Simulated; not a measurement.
**Geometry relaxation, with input and output: W4B (part 1 of 2)**

- system: W4B (slab, 5 atoms in the cell)
- method: DFT PBEsol, scalar-relativistic, plane waves, PAW, no spin polarisation

The structure derives from an entry of the Crystallography Open Database. The input holds or restrains some coordinates. Forces given for the steps count only the free coordinates. It belongs to a series of runs on one base structure; here: B over the place (1/4, 1/4) of the surface cell, its height relaxed.

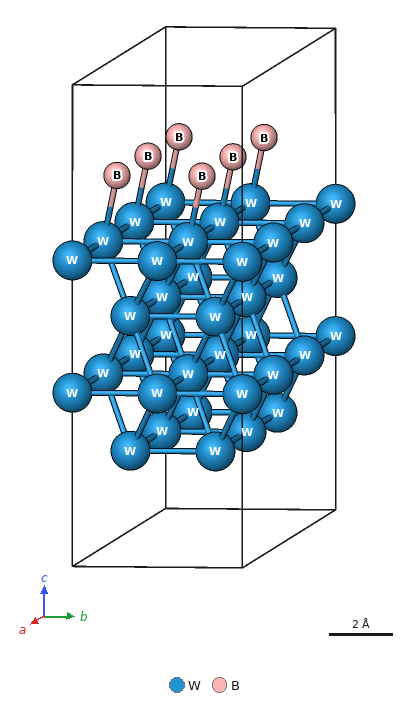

The input geometry (ball-and-stick view of the 3 × 2 repeat of the cell, with the vacuum cut short, seen slightly off an axis). An atom can appear more than once, as a periodic image. Near neighbours in the periodic cell (some may lie outside the picture): W has 6 W at 2.73 Å; W has 8 W at 2.67 to 2.73 Å; W has 1 B at 2.47 Å and 6 W at 2.67 to 2.73 Å; B has 1 W at 2.47 Å.

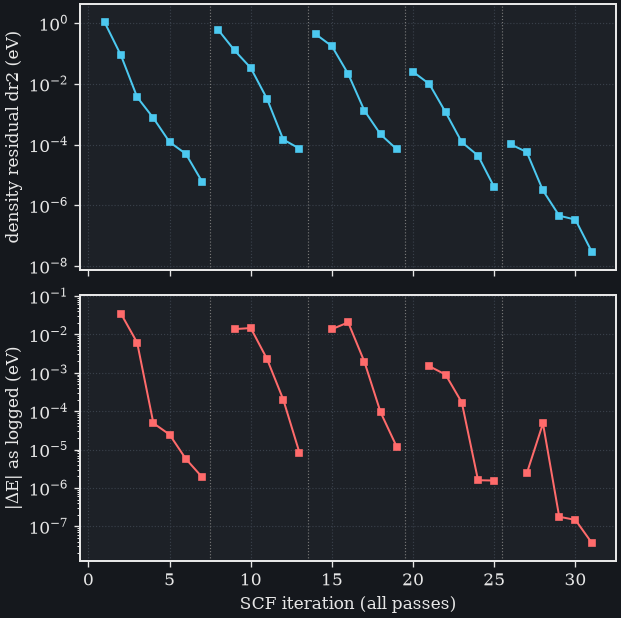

Convergence of the self-consistent field: density residual dr2 and size of the energy change against the SCF iteration. The dotted lines part the SCF passes of the relaxation: geometry steps, rejected trials and re-solves on a re-selected basis. The 5 passes take 6 to 7 iterations each, 31 in all.

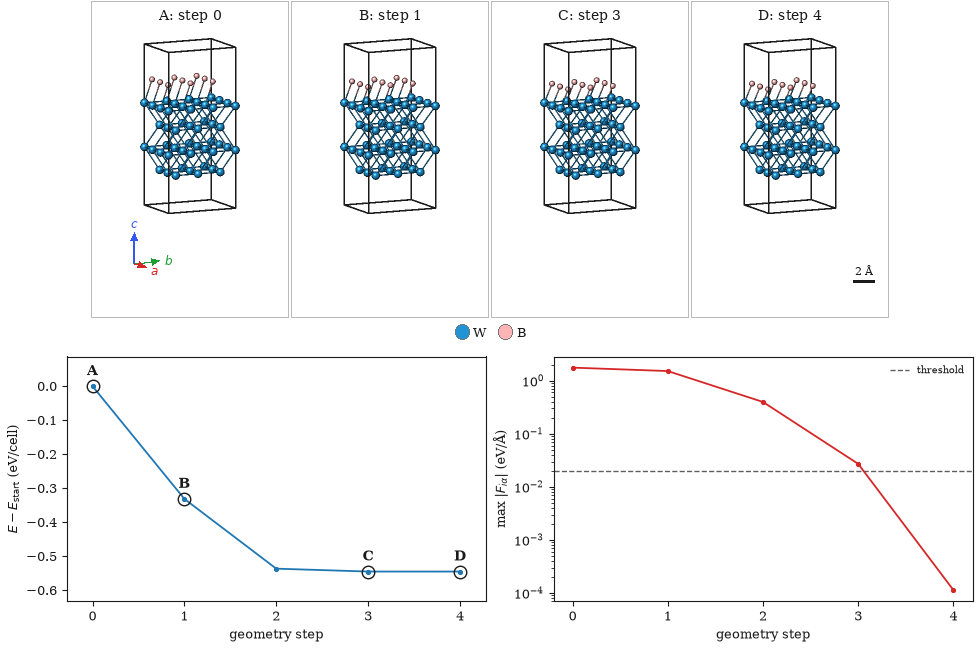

Frames of the restrained relaxation (ball-and-stick view of the 3 × 3 repeat of the cell, with the vacuum cut short, seen slightly off an axis) above the curves, on which the letters mark them (the first geometry is step 0 here and step 1 in the log).

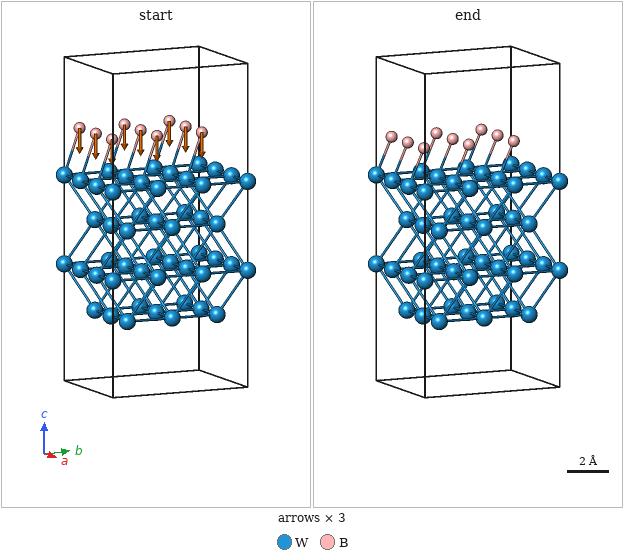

Before (left) and after (right) the restrained relaxation, at one scale (ball-and-stick view of the 3 × 3 repeat of the cell, with the vacuum cut short, seen slightly off an axis). The orange arrows give the displacements, magnified 3 times. Over 4 geometry steps the energy falls by 0.545 eV per cell of the calculation. Largest force component: 1.8 eV/Å at the start, 0.00011 eV/Å at the end. The atom that moves furthest is B5 (0.43 Å). W stays in place. The lattice vectors keep their values. Among the contacts that change: W4–B5 2.469 → 2.065 Å. (Atoms are counted from 1 in the order of the input.)

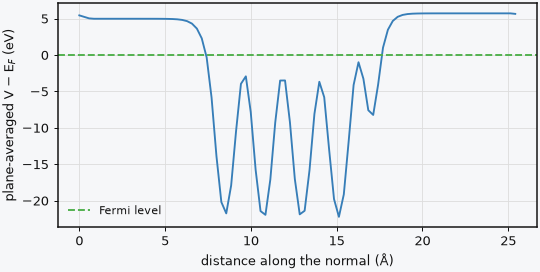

Plane average of the electrostatic potential energy of an electron across the cell, from the Fermi level. The vacuum level lies 5.73 eV above the Fermi level on the upper side and 4.99 eV on the lower.

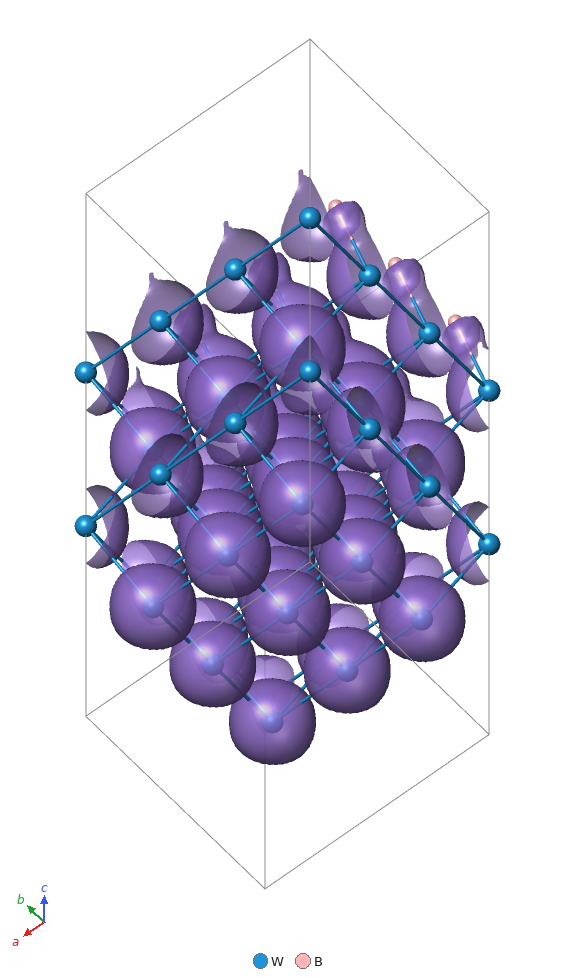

Isosurface of the valence pseudo-density at 0.6 e/Å³ (purple), seen at an oblique angle. Sticks mark near contacts. At this value the density breaks into separate islands; it holds about 70 % of the electrons treated as valence (semicore included). It is pinched off along the W–W (2.67 Å) and W–W (2.73 Å) contacts. On the grid the lowest density along these lines, outside the cores, is 0.83 e/Å³ (B–W, 2.07 Å), 0.46 e/Å³ (W–W, 2.67 Å) and 0.43 e/Å³ (W–W, 2.73 Å). The fields are those of the smooth PAW valence density.

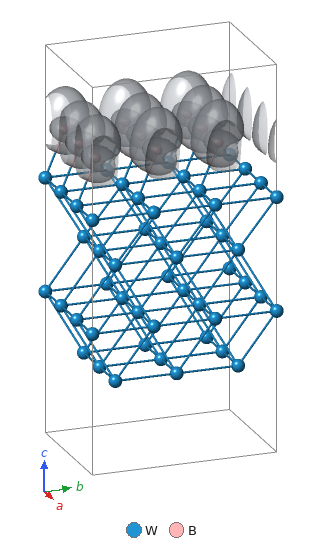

Isosurface of the ELF at 0.65 (grey), seen slightly off an axis. Core shells and regions of very low density are left out. Sticks mark near contacts. Values along the shortest contacts: B–W (2.07 Å): the ELF is about 0.45 at the midpoint. W–W (2.67 Å): the ELF is about 0.35 at the midpoint; no shared electron pair.

The input that produced these results follows, with the program's output.

Input file
```yaml
crystal:
  lattice:
    - [2.731756133, 0.0, 0.0]
    - [-0.9105853777, 2.5755243816, 0.0]
    - [0.0, 0.0, 25.6914086276]
  atoms:
    - { symbol: W, position: [0.5, 0.5, 0.330849901] }
    - { symbol: W, position: [0.0, 0.0, 0.4176676218] }
    - { symbol: W, position: [0.5, 0.5, 0.504557248] }
    - { symbol: W, position: [0.0, 0.0, 0.5882011991] }
    - { symbol: B, position: [0.25, 0.25, 0.6792822306] }
basis:
  ecutwfc: 420
kpoints:
  mp_grid: { grid: [11, 11, 1] }
hamiltonian:
  xc: pbesol
scf:
  occupations: { method: gaussian, width: 0.1 }
output:
  forces: true
  eigenvalues: true
  write_density: true
  write_potential: true
  elf: true
  volumetric_format: npy
relax:
  adjacent_minimum: "off"
  f_tol: 0.02
  max_steps: 25
  constraints: [{ sites: [0, 1, 2, 3] }, { site: 4, fix: xy }]
efield:
  axis: 3
  dipole_correction: true
  ramp_width: 0.04
```

Run as:
```bash
dft run input.yaml --threads 1 --pin off --max-ram 2560MiB --backend cpu --events-out ev --progress --plain --runs-dir out
```

What the program printed
```
Engine: dft, aarch64-unknown-linux-gnu
Pseudopotentials: kind: paw
Pseudopotential: W, paw, valence charge 14, recommended cutoff 420 eV (normal), W.paw
Pseudopotential: B, paw, valence charge 3, recommended cutoff 420 eV (normal), B.paw
Functional definition: PBEsol
  exchange = pbesol_x
  correlation = pbesol_c
Crystal: 5 atoms, lattice volume = 180.757 Å³
Basis set: ecut = 420 eV, 3587 PW (Γ), exchange–correlation on 40×40×360 points (8 copies of the dense FFT grid, shifted against one another)
Bands: 36, of which v1, the nominal top of the filled ones, is band 30 counted from 1 (29 counted from 0)
Symmetry: 2 space group operations
Space group: Cm (ITA 8), of the structure as read, at distance tolerance 5.7e-5 Å
k-points: 36 of 121 (time reversal used)
Non-local potential: W, projectors of the file, l = 0: 3, l = 1: 2, l = 2: 2, l = 3: 1
Non-local potential: B, projectors of the file, l = 0: 2, l = 1: 2, l = 2: 1
PAW form: soft (Blöchl's): semilocal exchange-correlation on the pseudo side does not see the compensation charge
PAW frozen core: W, regenerated for the run's functional, and the local potential with it (the file was generated under x = pbe(κ = 0.804, μ = 0.2195149727645171), c = pbe(β = 0.06672455060314922))
PAW frozen core: B, regenerated for the run's functional, and the local potential with it (the file was generated under x = pbe(κ = 0.804, μ = 0.2195149727645171), c = pbe(β = 0.06672455060314922))
PAW one-centre angular grid: W, 590 points (default); XC on 64 Gauss nodes
PAW one-centre angular grid: B, 110 points (default); XC on 64 Gauss nodes
Initial density: superposition of atomic densities (neutral atoms: chi_scale 0, normalization atom), corrected by the library's trained network
Initial wavefunctions: pseudopotential atomic-orbital guess
Functional: x = pbesol(κ = 0.804, μ = 0.12345679012345678), c = pbesol(β = 0.046)
SCF iter   1: F=—  HF=-41173.104308 eV  |F-HF|=—  |Δ(HF+E_count)|=         —  Δρ=7.14e-3  dr2=1.05e0  ethr=1.77e-3  p=-0.016 e·Å  D=-1.62e-2 V/Å  ΔV_dip=0.42 eV  dr2_dipole=4.24e-1  V_vac-E_F(+/−)=5.65/5.23 eV  ⟨swp⟩=8.1  Hψ=6452  notcnv=0
efield: sawtooth ramp at fractional position 0.9851 (placed from the atoms, in the widest stretch of the axis that holds none; the zero of the levels goes with the place), width 0.0400; the density the first Hamiltonian is built on has a dipole p = -0.016 e·Å; the dipole correction subtracts the counter field D = -1.62e-2 V/Å, which shifts the + side's vacuum level by +0.42 eV against the − side's; the planar-averaged density in the ramp window peaks in size at 2.0e-5 e/Å³
preconditioner: auto → LDOS  [metal: Δε(μ)=0.008 eV  Ē_g=4.824 eV  σ=0.100 eV  W_gap=0.04  n_scr=18 (ndim 8)  ℏωp=14.4 eV  f_vac=0.511  D(μ)=4.81/eV (n_scr^D=16)  β→1.0]
SCF iter   2: F=—  HF=-41173.069384 eV  |F-HF|=—  |Δ(HF+E_count)|=   3.49e-2  Δρ=3.33e-3  dr2=8.71e-2  ethr=1.77e-3  p=-0.029 e·Å  D=-2.89e-2 V/Å  ΔV_dip=0.74 eV  dr2_dipole=4.73e-3  V_vac-E_F(+/−)=5.76/5.02 eV  ⟨swp⟩=1.9  Hψ=1661  notcnv=0  defer=25
SCF iter   3: F=—  HF=-41173.063282 eV  |F-HF|=—  |Δ(HF+E_count)|=   6.10e-3  Δρ=6.61e-4  dr2=3.64e-3  ethr=1.48e-4  p=-0.030 e·Å  D=-3.00e-2 V/Å  ΔV_dip=0.77 eV  dr2_dipole=1.21e-5  V_vac-E_F(+/−)=5.79/5.02 eV  ⟨swp⟩=2.0  Hψ=1569  notcnv=0  defer=43
SCF iter   4: F=—  HF=-41173.063233 eV  |F-HF|=—  |Δ(HF+E_count)|=   4.87e-5  Δρ=2.65e-4  dr2=7.44e-4  ethr=6.16e-6  p=-0.032 e·Å  D=-3.16e-2 V/Å  ΔV_dip=0.81 eV  dr2_dipole=1.23e-4  V_vac-E_F(+/−)=5.82/5.00 eV  ⟨swp⟩=2.1  Hψ=1766  notcnv=0  defer=29
SCF iter   5: F=—  HF=-41173.063209 eV  |F-HF|=—  |Δ(HF+E_count)|=   2.45e-5  Δρ=1.78e-4  dr2=1.20e-4  ethr=1.26e-6  p=-0.033 e·Å  D=-3.31e-2 V/Å  ΔV_dip=0.85 eV  dr2_dipole=2.15e-6  V_vac-E_F(+/−)=5.84/4.99 eV  ⟨swp⟩=2.0  Hψ=1694  notcnv=0  defer=29
SCF iter   6: F=—  HF=-41173.063203 eV  |F-HF|=—  |Δ(HF+E_count)|=   5.71e-6  Δρ=6.83e-5  dr2=4.92e-5  ethr=2.04e-7  p=-0.034 e·Å  D=-3.42e-2 V/Å  ΔV_dip=0.88 eV  dr2_dipole=5.08e-6  V_vac-E_F(+/−)=5.86/4.99 eV  ⟨swp⟩=2.3  Hψ=1846  notcnv=0  defer=29
SCF iter   7: F=-41173.063196 eV  HF=-41173.063201 eV  |F-HF|=4.59e-6  |Δ(HF+E_count)|=   1.92e-6  Δρ=2.67e-5  dr2=5.98e-6  ethr=1.69e-8  p=-0.034 e·Å  D=-3.45e-2 V/Å  ΔV_dip=0.89 eV  dr2_dipole=6.42e-7  V_vac-E_F(+/−)=5.87/4.98 eV  ⟨swp⟩=20.1  Hψ=13913  notcnv=0
SCF 1 converged in 7 iterations: F = -41173.063196 eV  dr2 = 5.98e-6
  greatest PAW one-centre occupation: 1.000 electrons in one spin orbital (limit 2), on the W atom at site 0 (counted from 0), in its partial waves of l = 0
relax step   1: F+E_penalty+E_count = -41173.06319636 eV  Δ(F+E_penalty+E_count) = +0.000e0 eV  max|allowed force component| = 1.766e0 eV/Å  Δτ_max = 0.0000 Å  (7 SCF iters, dr2 threshold 1.00e-5 eV, accepted)
Initial density: handed on by an earlier stage of this run
Initial wavefunctions: those handed on with the density
iter 1 solved again at ethr=9.24e-4 eV; its pass at ethr=3.10e-3 eV (dr2=5.45e-1 eV) is discarded
SCF iter   1: F=—  HF=-41173.425510 eV  |F-HF|=—  |Δ(HF+E_count)|=         —  Δρ=6.49e-3  dr2=5.90e-1  ethr=9.24e-4  p=-0.034 e·Å  D=-3.45e-2 V/Å  ΔV_dip=0.89 eV  dr2_dipole=2.63e-1  V_vac-E_F(+/−)=5.94/5.05 eV  ⟨swp⟩=1.9  Hψ=4521  notcnv=0  defer=42
efield: sawtooth ramp at fractional position 0.9851 (handed on by an earlier solve), width 0.0400; the density the first Hamiltonian is built on has a dipole p = -0.034 e·Å; the dipole correction subtracts the counter field D = -3.45e-2 V/Å, which shifts the + side's vacuum level by +0.89 eV against the − side's; the planar-averaged density in the ramp window peaks in size at 3.6e-6 e/Å³
eigensolver tolerance schedule calibrated: the retry pair's looser diagonalisation under-reported the residual by θ = 0.08 (0.14/decade); ethr = c·dr2/N_el runs at the constant in force after the calibration composes with the one it found (an armed cap, an earlier calibration), c = 4.8e-2
preconditioner: auto → LDOS  [metal: Δε(μ)=0.029 eV  Ē_g=4.881 eV  σ=0.100 eV  W_gap=0.16  n_scr=18 (ndim 8)  ℏωp=14.4 eV  f_vac=0.518  D(μ)=4.50/eV (n_scr^D=16)  β→1.0]
SCF iter   2: F=—  HF=-41173.411850 eV  |F-HF|=—  |Δ(HF+E_count)|=   1.37e-2  Δρ=4.70e-3  dr2=1.26e-1  ethr=4.77e-4  p=-0.038 e·Å  D=-3.76e-2 V/Å  ΔV_dip=0.97 eV  dr2_dipole=1.52e-2  V_vac-E_F(+/−)=5.95/4.99 eV  ⟨swp⟩=2.9  Hψ=2069  notcnv=0  defer=42
SCF iter   3: F=—  HF=-41173.397226 eV  |F-HF|=—  |Δ(HF+E_count)|=   1.46e-2  Δρ=1.51e-3  dr2=3.32e-2  ethr=1.02e-4  p=-0.037 e·Å  D=-3.69e-2 V/Å  ΔV_dip=0.95 eV  dr2_dipole=1.25e-2  V_vac-E_F(+/−)=5.95/5.01 eV  ⟨swp⟩=3.0  Hψ=2586  notcnv=0  defer=43
SCF iter   4: F=—  HF=-41173.394939 eV  |F-HF|=—  |Δ(HF+E_count)|=   2.29e-3  Δρ=4.62e-4  dr2=3.21e-3  ethr=2.68e-5  p=-0.036 e·Å  D=-3.64e-2 V/Å  ΔV_dip=0.94 eV  dr2_dipole=1.04e-3  V_vac-E_F(+/−)=5.93/4.99 eV  ⟨swp⟩=1.9  Hψ=1751  notcnv=0  defer=43
SCF iter   5: F=—  HF=-41173.394738 eV  |F-HF|=—  |Δ(HF+E_count)|=   2.01e-4  Δρ=1.00e-4  dr2=1.46e-4  ethr=2.59e-6  p=-0.036 e·Å  D=-3.59e-2 V/Å  ΔV_dip=0.92 eV  dr2_dipole=9.51e-6  V_vac-E_F(+/−)=5.91/4.99 eV  ⟨swp⟩=2.1  Hψ=1791  notcnv=0  defer=43
SCF iter   6: F=-41173.394657 eV  HF=-41173.394730 eV  |F-HF|=7.26e-5  |Δ(HF+E_count)|=   8.28e-6  Δρ=6.26e-5  dr2=7.32e-5  ethr=8.08e-8  p=-0.035 e·Å  D=-3.54e-2 V/Å  ΔV_dip=0.91 eV  dr2_dipole=1.07e-5  V_vac-E_F(+/−)=5.90/4.99 eV  ⟨swp⟩=21.3  Hψ=15182  notcnv=0
SCF 2 converged in 6 iterations: F = -41173.394657 eV  dr2 = 7.32e-5
relax step   2: F+E_penalty+E_count = -41173.39465705 eV  Δ(F+E_penalty+E_count) = -3.315e-1 eV  max|allowed force component| = 1.522e0 eV/Å  Δτ_max = 0.1950 Å  (6 SCF iters, dr2 threshold 1.00e-4 eV, accepted)
iter 1 solved again at ethr=6.66e-4 eV; its pass at ethr=3.10e-3 eV (dr2=3.93e-1 eV) is discarded
```

The PBEsol relaxation behind this (5 atoms in its input) took 1.8 min (wall time) on one thread of Arm Neoverse V2, with a peak memory of 0.47 GiB. The host was shared, and the program was a development build.
